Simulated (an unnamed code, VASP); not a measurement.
# Cross-check of YPb3 between VASP and the unnamed code

One calculation is typed for both programs; each brings its own data sets and cutoff. How far apart do they land?

Program: the unnamed code. Level of theory: plane waves, with VASP 6.6.1 beside it; relaxation of cell and atoms at PBEsol. Results are calculated unless marked as measured.

### 1. Set-up

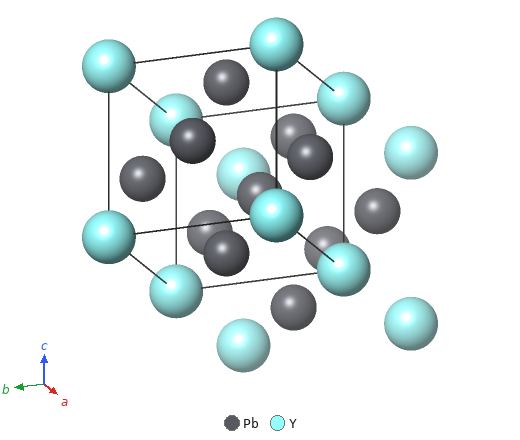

Start, viewed from a free direction; lead dark grey, yttrium light teal. 2×1×1 cells are drawn. Some periodic images of atoms are drawn too.

As a file:

```xyz
4
Lattice="4.8140 0.0000 0.0000 0.0000 4.8140 0.0000 0.0000 0.0000 4.8140" Properties=species:S:1:pos:R:3 pbc="T T T"
Pb    2.4070    2.4070    0.0000
Pb    2.4070    0.0000    2.4070
Pb    0.0000    2.4070    2.4070
Y     0.0000    0.0000    0.0000
```

### 2. VASP: relaxation of cell and atoms, PBEsol

The relaxed volume is the usual yardstick between codes: its relative difference is about their pressure difference at one cell divided by the bulk modulus.

Lines of VASP's logs that name or quote its potential files are left out.

INCAR reads:

```
SYSTEM = YPb3
PREC = Accurate
ENCUT = 520
EDIFF = 1E-06
NELM = 100
ISMEAR = -1
SIGMA = 0.05
LREAL = .FALSE.
ALGO = Normal
GGA = PS
NBANDS = 32
LORBIT = 11
LWAVE = .FALSE.
LCHARG = .FALSE.
KPAR = 2
IBRION = 2
NSW = 60
ISIF = 3
EDIFFG = -0.01
```

POSCAR reads:

```
YPb3
1.0
    4.8140000000      0.0000000000      0.0000000000
    0.0000000000      4.8140000000      0.0000000000
    0.0000000000      0.0000000000      4.8140000000
Pb Y
3 1
Direct
    0.5000000000      0.5000000000      0.0000000000
    0.5000000000      0.0000000000      0.5000000000
    0.0000000000      0.5000000000      0.5000000000
    0.0000000000      0.0000000000      0.0000000000
```

KPOINTS reads:

```
Automatic mesh
0
Gamma
5 5 5
0 0 0
```

PAW data sets: Pb_d and Y_sv (PBE family, release 64).

Run with:

```sh
$ mpirun -np 2 vasp_std
```

Numbers of over 12 decimals in the logs are rounded to 6 here.

Log:

```text
[banner, memory and clock lines left out]
running    2 mpi-ranks, on    1 nodes
 distrk:  each k-point on    1 cores,    2 groups
 distr:  one band on    1 cores,    1 groups

 POSCAR found type information on POSCAR PbY
 POSCAR found :  2 types and       4 ions
|                                                                             |
|               ----> ADVICE to this user running VASP <----                  |
|                                                                             |
|     You enforced a specific xc type in the INCAR file but a different       |
|     [... a line on the potential file left out ...]
|     I HOPE YOU KNOW WHAT YOU ARE DOING!                                     |
|                                                                             |

 LDA part: xc-table for (Slater+PW92), standard interpolation
 POSCAR, INCAR and KPOINTS ok, starting setup
 FFT: planning ... GRIDC
 FFT: planning ... GRID_SOFT
 FFT: planning ... GRID
 WAVECAR not read
 entering main loop
       N       E                     dE             d eps       ncg     rms          rms(c)
DAV:   1     0.592171604041E+03    0.59217E+03   -0.26123E+04   640   0.195E+03
DAV:   2     0.310720143830E+02   -0.56110E+03   -0.55351E+03   648   0.501E+02
DAV:   3    -0.183368321734E+02   -0.49409E+02   -0.48969E+02   776   0.182E+02
DAV:   4    -0.208414499793E+02   -0.25046E+01   -0.24966E+01  1072   0.395E+01
DAV:   5    -0.209081503351E+02   -0.66700E-01   -0.66697E-01   944   0.492E+00    0.191E+01
DAV:   6    -0.203006482373E+02    0.60750E+00   -0.12357E+00   744   0.542E+00    0.128E+01
DAV:   7    -0.202402238443E+02    0.60424E-01   -0.11783E+00   984   0.586E+00    0.338E+00
DAV:   8    -0.202253549573E+02    0.14869E-01   -0.55205E-01   736   0.271E+00    0.101E+00
DAV:   9    -0.202118222934E+02    0.13533E-01   -0.13910E-01   824   0.124E+00    0.226E-01
DAV:  10    -0.202111596181E+02    0.66268E-03   -0.66717E-03   848   0.459E-01    0.327E-01
DAV:  11    -0.202111620260E+02   -0.24079E-05   -0.10111E-03   976   0.141E-01    0.149E-01
DAV:  12    -0.202111645471E+02   -0.25211E-05   -0.90520E-05   856   0.389E-02    0.578E-02
DAV:  13    -0.202111608043E+02    0.37428E-05   -0.11928E-05   720   0.136E-02    0.247E-02
DAV:  14    -0.202111596604E+02    0.11439E-05   -0.57848E-06   744   0.109E-02    0.592E-03
DAV:  15    -0.202111596478E+02    0.12606E-07   -0.32820E-07   448   0.418E-03
   1 F= -.20211160E+02 E0= -.20205929E+02  d E =-.202112E+02
 curvature:   0.00 expect dE= 0.000E+00 dE for cont linesearch  0.000E+00
 trial: gam= 0.00000 g(F)=  0.000E+00 g(S)=  0.154E-02 ort = 0.000E+00 (trialstep = 0.100E+01)
 search vector abs. value=  0.154E-02
 bond charge predicted
       N       E                     dE             d eps       ncg     rms          rms(c)
DAV:   1    -0.202432192890E+02   -0.32060E-01   -0.10032E+00   768   0.131E+01    0.998E-01
DAV:   2    -0.202165633768E+02    0.26656E-01   -0.73809E-02   872   0.339E+00    0.424E-01
DAV:   3    -0.202113158775E+02    0.52475E-02   -0.20222E-02   968   0.160E+00    0.915E-02
DAV:   4    -0.202114349529E+02   -0.11908E-03   -0.14870E-03  1088   0.186E-01    0.123E-01
DAV:   5    -0.202115290166E+02   -0.94064E-04   -0.17218E-04  1016   0.512E-02    0.469E-02
DAV:   6    -0.202115615147E+02   -0.32498E-04   -0.33011E-05   944   0.356E-02    0.175E-02
DAV:   7    -0.202115784337E+02   -0.16919E-04   -0.20382E-05  1008   0.224E-02    0.118E-02
DAV:   8    -0.202115822831E+02   -0.38494E-05   -0.51006E-06   664   0.155E-02    0.355E-03
DAV:   9    -0.202115823058E+02   -0.22718E-07   -0.35255E-07   496   0.355E-03
   2 F= -.20211582E+02 E0= -.20206461E+02  d E =-.422658E-03
 trial-energy change:   -0.000423  1 .order   -0.000413   -0.001536    0.000710
 step:   0.6895(harm=  0.6839)  dis= 0.00000  next Energy=   -20.211692 (dE=-0.533E-03)
 bond charge predicted
       N       E                     dE             d eps       ncg     rms          rms(c)
DAV:   1    -0.202147317017E+02   -0.31494E-02   -0.97362E-02   768   0.413E+00    0.309E-01
DAV:   2    -0.202121937600E+02    0.25379E-02   -0.70610E-03   872   0.104E+00    0.133E-01
DAV:   3    -0.202116799717E+02    0.51379E-03   -0.19717E-03   984   0.499E-01    0.287E-02
DAV:   4    -0.202116866471E+02   -0.66753E-05   -0.14216E-04  1064   0.582E-02    0.385E-02
DAV:   5    -0.202116908623E+02   -0.42152E-05   -0.17195E-05   928   0.160E-02    0.147E-02
DAV:   6    -0.202116914139E+02   -0.55163E-06   -0.28708E-06   680   0.124E-02
   3 F= -.20211691E+02 E0= -.20206535E+02  d E =-.531766E-03
 curvature:  -0.34 expect dE=-0.457E-05 dE for cont linesearch -0.457E-05
 trial: gam= 0.00000 g(F)=  0.156E-63 g(S)=  0.134E-04 ort =-0.143E-03 (trialstep = 0.938E+00)
 search vector abs. value=  0.134E-04
 reached required accuracy - stopping structural energy minimisation
```

From OUTCAR (step 2):

```text
ion  position               nearest neighbor table
   1  0.500  0.500  0.000-   2 3.40   3 3.40   4 3.40   2 3.40   3 3.40   2 3.40   4 3.40   2 3.40
                             3 3.40   4 3.40   3 3.40   4 3.40
   2  0.500  0.000  0.500-   1 3.40   3 3.40   4 3.40   1 3.40   4 3.40   1 3.40   3 3.40   1 3.40
                             3 3.40   4 3.40   4 3.40   3 3.40
   3  0.000  0.500  0.500-   1 3.40   2 3.40   4 3.40   1 3.40   4 3.40   2 3.40   4 3.40   4 3.40
                             1 3.40   2 3.40   1 3.40   2 3.40
   4  0.000  0.000  0.000-   1 3.40   2 3.40   3 3.40   2 3.40   3 3.40   1 3.40   3 3.40   3 3.40
                             1 3.40   2 3.40   2 3.40   1 3.40

  LATTYP: Found a simple cubic cell.
 ALAT       =     4.8140000000

 Subroutine GETGRP returns: Found 48 space group operations
 (whereof 48 operations were pure point group operations)

The static configuration has the point symmetry O_h .

 Found     10 irreducible k-points:

   k-points           NKPTS =     10   k-points in BZ     NKDIM =     10   number of bands    NBANDS=     32

   dimension x,y,z NGX =    36 NGY =   36 NGZ =   36
   dimension x,y,z NGXF=    72 NGYF=   72 NGZF=   72

   ENCUT  =  520.0 eV  38.22 Ry    6.18 a.u.   8.95  8.95  8.95*2*pi/ulx,y,z

   NELECT =      53.0000    total number of electrons

 k-points in reciprocal lattice and weights: Automatic mesh
   0.00000000  0.00000000  0.00000000       0.008
   0.20000000  0.00000000  0.00000000       0.048
   0.40000000  0.00000000  0.00000000       0.048
   0.20000000  0.20000000  0.00000000       0.096
   0.40000000  0.20000000  0.00000000       0.192
   0.40000000  0.40000000  0.00000000       0.096
   0.20000000  0.20000000  0.20000000       0.064
   0.40000000  0.20000000  0.20000000       0.192
   0.40000000  0.40000000  0.20000000       0.192
   0.40000000  0.40000000  0.40000000       0.064

 average (electrostatic) potential at core
       1 -89.8708       2 -89.8708       3 -89.8708       4 -34.0828

 E-fermi :   7.1346

 k-point     1 :       0.0000    0.0000    0.0000
  band No.  band energies     occupation
    ...
     21       0.4698      2.00000
     22       0.4698      2.00000
     23       4.3900      2.00000
     24       4.3900      2.00000
     25       4.3900      2.00000
     26       8.6744      0.00000
     27       8.6744      0.00000
     28       8.6744      0.00000
     29       8.6809      0.00000
     30       8.6809      0.00000
    ...

 k-point     2 :       0.2000    0.0000    0.0000
  band No.  band energies     occupation
    ...
     22       0.5686      2.00000
     23       4.5291      2.00000
     24       4.5291      2.00000
     25       5.0591      2.00000
     26       6.9266      1.96928
     27       7.7711      0.00001
     28       7.7711      0.00001
     29       8.6828      0.00000
     30       8.7895      0.00000
     31       9.7756      0.00000
    ...

 k-point     3 :       0.4000    0.0000    0.0000
  band No.  band energies     occupation
    ...
     22       0.7535      2.00000
     23       4.7629      2.00000
     24       4.7629      2.00000
     25       5.7199      2.00000
     26       6.1666      2.00000
     27       7.2664      0.13385
     28       7.2664      0.13385
     29       8.5192      0.00000
     30       8.6967      0.00000
     31       9.2709      0.00000
    ...

  Total        0.0192315      0.0192315      0.0192315     -0.0000000     -0.0000000      0.0000000
  in kB        0.2776123      0.2776123      0.2776123     -0.0000000     -0.0000000      0.0000000
  external PRESSURE =       0.2776123 kB  Pullay stress =       0.0000000 kB

  energy-cutoff  :      520.00
  volume of cell :      110.99
      direct lattice vectors                 reciprocal lattice vectors
     4.805753108 -0.000000000 -0.000000000     0.208083931  0.000000000 -0.000000000
    -0.000000000  4.805753108 -0.000000000     0.000000000  0.208083931  0.000000000
     0.000000000 -0.000000000  4.805753108     0.000000000  0.000000000  0.208083931

 POSITION                                       TOTAL-FORCE (eV/Angst)
 -----------------------------------------------------------------------------------
      2.40288      2.40288     -0.00000         0.000000      0.000000      0.000000
      2.40288     -0.00000      2.40288         0.000000     -0.000000      0.000000
     -0.00000      2.40288      2.40288        -0.000000     -0.000000      0.000000
      0.00000      0.00000      0.00000         0.000000      0.000000      0.000000
 -----------------------------------------------------------------------------------
    total drift:                                0.000000      0.000000      0.000000

  FREE ENERGIE OF THE ION-ELECTRON SYSTEM (eV)
  ---------------------------------------------------
  free  energy   TOTEN  =       -20.2116914139 eV

  energy  without entropy=      -20.2013789244  energy(sigma->0) =      -20.20653517

 reached required accuracy - stopping structural energy minimisation

 total charge
# of ion       s       p       d       f       tot
--------------------------------------------------
    1        1.343   0.898   9.804   0.000  12.045
    2        1.343   0.898   9.804   0.000  12.045
    3        1.343   0.898   9.804   0.000  12.045
    4        2.175   6.184   0.971   0.021   9.351
--------------------------------------------------
tot          6.204   8.878  30.383   0.021  45.485

[... 3 further parts left out ...]
```

### 3. The unnamed code: relaxation of cell and atoms, PBEsol

The unnamed code runs on its default PAW (the set named soft_2) files.

The same cell, functional, mesh and smearing now go to the unnamed code, which takes its cutoff from its data sets.

input.yaml reads:

```yaml
crystal:
  lattice:
    - [4.814, 0.0, 0.0]
    - [0.0, 4.814, 0.0]
    - [0.0, 0.0, 4.814]
  atoms:
    - { symbol: Pb, position: [0.5, 0.5, 0.0] }
    - { symbol: Pb, position: [0.5, 0.0, 0.5] }
    - { symbol: Pb, position: [0.0, 0.5, 0.5] }
    - { symbol: "Y", position: [0.0, 0.0, 0.0] }
hamiltonian:
  xc: pbesol
  pseudopotentials: { kind: paw }
kpoints:
  mp_grid: { grid: [5, 5, 5] }
scf:
  occupations: { method: fermi_dirac, width: 0.05 }
relax:
  f_tol: 0.01
  max_steps: 60
  cell: { stress_tol: 0.05 }
output:
  forces: true
  stress: true
```

Run with:

```sh
$ dft run input.yaml --threads 4 --pin off --max-ram 9216MiB --backend cpu --events-out ev --progress --plain --runs-dir out
```

Log:

```text
Engine: dft, x86_64-unknown-linux-gnu
Pseudopotentials: kind: paw
Pseudopotential: Pb, paw, valence charge 14, recommended cutoff 420 eV (normal), Pb.paw
Pseudopotential: Y, paw, valence charge 11, recommended cutoff 420 eV (normal), Y.paw
Functional definition: PBEsol
  exchange = pbesol_x
  correlation = pbesol_c
Crystal: 4 atoms, lattice volume = 111.563 Å³
Basis set: ecut = 420 eV, 2109 PW (Γ), exchange–correlation on 72×72×72 points (8 copies of the dense FFT grid, shifted against one another)
Bands: 32, of which v1, the nominal top of the filled ones, is band 27 counted from 1 (26 counted from 0)
Symmetry: 48 space group operations
Space group: Pm-3m (ITA 221), of the structure as read, at distance tolerance 4.8e-5 Å
k-points: 10 of 125
Non-local potential: Pb, projectors of the file, l = 0: 2, l = 1: 2, l = 2: 2, l = 3: 2
Non-local potential: Y, projectors of the file, l = 0: 3, l = 1: 2, l = 2: 2, l = 3: 1
PAW form: soft (Blöchl's): semilocal exchange-correlation on the pseudo side does not see the compensation charge
PAW frozen core: Pb, regenerated for the run's functional, and the local potential with it (the file was generated under x = pbe(κ = 0.804, μ = 0.219515), c = pbe(β = 0.066725))
PAW frozen core: Y, regenerated for the run's functional, and the local potential with it (the file was generated under x = pbe(κ = 0.804, μ = 0.219515), c = pbe(β = 0.066725))
PAW one-centre angular grid: Pb, 590 points (default); XC on 64 Gauss nodes
PAW one-centre angular grid: Y, 590 points (default); XC on 64 Gauss nodes
Initial density: superposition of atomic densities (neutral atoms: chi_scale 0, normalization atom), corrected by the library's trained network
Initial wavefunctions: pseudopotential atomic-orbital guess
Functional: x = pbesol(κ = 0.804, μ = 0.123457), c = pbesol(β = 0.046)
SCF iter   1: F=—  HF=-39061.306459 eV  |F-HF|=—  |Δ(HF+E_count)|=         —  Δρ=3.03e-3  dr2=1.50e-2  ethr=1.77e-3  ⟨swp⟩=7.0  Hψ=1388  notcnv=0
preconditioner: auto → Kerker (q_TF=auto, 2.410 Å⁻¹)  [metal: Δε(μ)=0.118 eV  Ē_g=15.815 eV  σ=0.050 eV  W_gap=0.43  n_scr=26 (ndim 8)  ℏωp=25.1 eV  f_vac=0.000  D(μ)=1.39/eV (n_scr^D=6)]
SCF iter   2: F=—  HF=-39061.305874 eV  |F-HF|=—  |Δ(HF+E_count)|=   5.85e-4  Δρ=1.73e-3  dr2=5.54e-3  ethr=2.83e-5  ⟨swp⟩=2.0  Hψ=474  notcnv=0  defer=1
SCF iter   3: F=—  HF=-39061.304421 eV  |F-HF|=—  |Δ(HF+E_count)|=   1.45e-3  Δρ=2.84e-4  dr2=1.80e-4  ethr=1.04e-5  ⟨swp⟩=3.0  Hψ=567  notcnv=0  defer=1
SCF iter   4: F=—  HF=-39061.304384 eV  |F-HF|=—  |Δ(HF+E_count)|=   3.67e-5  Δρ=1.12e-4  dr2=2.49e-5  ethr=3.40e-7  ⟨swp⟩=3.0  Hψ=579  notcnv=0  defer=1
SCF iter   5: F=—  HF=-39061.304390 eV  |F-HF|=—  |Δ(HF+E_count)|=   5.40e-6  Δρ=3.21e-5  dr2=2.37e-6  ethr=4.70e-8  ⟨swp⟩=3.0  Hψ=548  notcnv=0  defer=2
SCF iter   6: F=-39061.304389 eV  HF=-39061.304389 eV  |F-HF|=1.74e-8  |Δ(HF+E_count)|=   3.65e-7  Δρ=8.55e-6  dr2=9.81e-8  ethr=1.89e-10  ⟨swp⟩=3.0  Hψ=1265  notcnv=0
SCF 1 converged in 6 iterations: F = -39061.304389 eV  dr2 = 9.81e-8
  greatest PAW one-centre occupation: 0.992 electrons in one spin orbital (limit 2), on the Y atom at site 3 (counted from 0), in its partial waves of l = 0
relax step   1: F+E_penalty+E_count = -39061.30438930 eV  Δ(F+E_penalty+E_count) = +0.000e0 eV  max|allowed force component| = 3.576e-29 eV/Å  Δτ_max = 0.0000 Å  P = -0.224 GPa  Ω = 111.563 Å³  (6 SCF iters, dr2 threshold 1.00e-7 eV, accepted)
[...]
relax step   2: F+E_penalty+E_count = -39061.30469011 eV  Δ(F+E_penalty+E_count) = -3.008e-4 eV  max|allowed force component| = 1.131e-29 eV/Å  Δτ_max = 0.0000 Å  P = +0.109 GPa  Ω = 110.916 Å³  energy of the carried Pulay correction = +6.492e-5 eV  (4 SCF iters, dr2 threshold 1.26e-7 eV, accepted)
[...]
relax step   3: F+E_penalty+E_count = -39061.30473985 eV  Δ(F+E_penalty+E_count) = -4.974e-5 eV  max|allowed force component| = 6.130e-30 eV/Å  Δτ_max = 0.0000 Å  P = -0.001 GPa  Ω = 111.127 Å³  energy of the carried Pulay correction = +4.370e-5 eV  (5 SCF iters, dr2 threshold 2.97e-8 eV, accepted)
[...]
relax step   4: F+E_penalty+E_count = -39061.30470509 eV  Δ(F+E_penalty+E_count) = +3.477e-5 eV  max|allowed force component| = 6.886e-30 eV/Å  Δτ_max = 0.0000 Å  P = -0.001 GPa  Ω = 111.127 Å³  stress off target by 8.33e-4 GPa  SCF on the basis re-selected at this cell (its energy is not comparable with the rows above)  (4 SCF iters)
basis re-selected at this cell: Δ(F+E_penalty+E_count) = +3.477e-5 eV, ΔP = -0.000 GPa vs the last step (what re-selecting the basis moved, of the pressure what is left beyond the Pulay correction that the steps carried, after the strain that the cell walked since its last selection, with what the two solves' SCF thresholds leave and, on support functions, any second-order correction that the steps lacked; it is no m [...]
SCF converged after 4 iterations
Free energy (F): -39061.304705 eV
Harris-Foulkes:  -39061.304705 eV  (|F-HF|=2.91e-11)
Internal energy: -39061.294311 eV  (E = F + TS)
E sigma→0 (E₀):  -39061.299508 eV
Entropy (-TS):   -0.010394 eV (-2.598 meV/atom)
Fermi energy:    11.983638 eV
--- Per-component energies (eV) ---
  E_band       = -162.790966
  E_kinetic    = 1178.386826
  E_local      = -3473.325283  (includes V_loc(G=0)·N_el)
  E_nonlocal   = 1106.260698
  E_hartree    = 1346.396516
  E_xc         = -830.145169
  E_vxc        = -598.666629  (∫ρ·V_xc dr)
  E_paw        = -33544.710150  (= ΣΔE_a)
  E_vpaw       = -1068.239713  (= ΣTr[D̂ρ^β])
  E_aug_tail   = 0.000154  (compensation charges beyond the density's cutoff)
  E_ewald      = -4844.493026
  E_core_change = 0.335123  (= ΣΔE_core)
  E_smearing   = -0.010394  (= −TS)
  E_closure    = -0.000000  (closes the sum)
  Σ components = -39061.304705   (vs F -39061.304705, Δ=0.00e0)
--- Forces (eV/Å), atoms counted from 1 ---
  atom   1  Pb    -0.00000000     0.00000000    -0.00000000
  atom   2  Pb    -0.00000000     0.00000000    -0.00000000
  atom   3  Pb    -0.00000000     0.00000000     0.00000000
  atom   4  Y      0.00000000     0.00000000    -0.00000000
  max |Σ_I F_I| component: 8.09e-30 eV/Å
--- Stress (GPa, compression-positive) ---
       -0.000833      -0.000000      -0.000000
       -0.000000      -0.000833      -0.000000
       -0.000000      -0.000000      -0.000833
  P = ⅓ Tr σ = -0.0008 GPa (-0.008 kbar)
--- Relaxed structure (3 steps of the walk, 3 accepted, 1 SCFs on fresh bases) ---
  F+E_penalty+E_count = -39061.30470509 eV   max|allowed force component| = 6.886e-30 eV/Å   (the final SCF, on the basis selected at the relaxed cell)
  cell:  # Å, volume = 111.1268 Å³
    - [4.807725, 0, 0]
    - [0, 4.807725, 0.0]
    - [0, 0.0, 4.807725]
  atoms:
    - { symbol: Pb, position: [0.5, 0.5, 0] }
    - { symbol: Pb, position: [0.5, 0, 0.5] }
    - { symbol: Pb, position: [0, 0.5, 0.5] }
    - { symbol: Y, position: [0, 0, 0] }
```

It took 1.8 s on 4 threads of Intel Xeon 6975P-C (Granite Rapids), shared host; peak memory 0.46 GiB.

### 4. Side by side

Known differences besides the PAW data sets themselves: both relaxations stop at a tolerance, which leaves soft axes loose, and VASP keeps its plane-wave basis; the cutoff is 420 eV in the unnamed code and 520 eV in VASP; the unnamed code makes its cores anew for this functional, VASP keeps those of its PBE data sets; VASP leaves aspherical gradient terms in its spheres out (LASPH is not set), the unnamed code keeps them; the unnamed code adds a Pulay correction to the stress that steers its cell, VASP none. Total energies have different zeros and are not compared.

Compared:

```csv
quantity,unnamed code,VASP,difference
volume (Å³),111.13,110.99,+0.12 %
"edge a after relaxation, in the typed setting (Å)",4.808,4.806,+0.04 %
```

The walks stopped with 0.00 GPa left in the unnamed code and 0.03 GPa in VASP; each walk ends within a tolerance, so the volume difference is uncertain by about these residues over the bulk modulus, most in soft cells.

### 5. Summary of results

```
difference in volume (relaxation of cell and atoms, PBEsol) : 0.12 %
```

What this shows: The difference in volume is 0.12 % (relaxation of cell and atoms, PBEsol), within the 1.2 % picked in this series as the mark of a large difference, as far as the stopping tolerances let one tell. How closely two codes agree says nothing of how well the functional describes the real material.

[Lines on the potential files, build, host, timing and source positions are cut from VASP's logs without a mark.]

[Logs are printed without paths, hosts, clocks, repeated set-up lines and the standing remarks that a program may print on its own settings, such as how far it seeks lower states.]

[Hosts, paths, dates, database ids (printed as entryN), source tags and the programs' standing remarks are cut or masked in the printed files.]
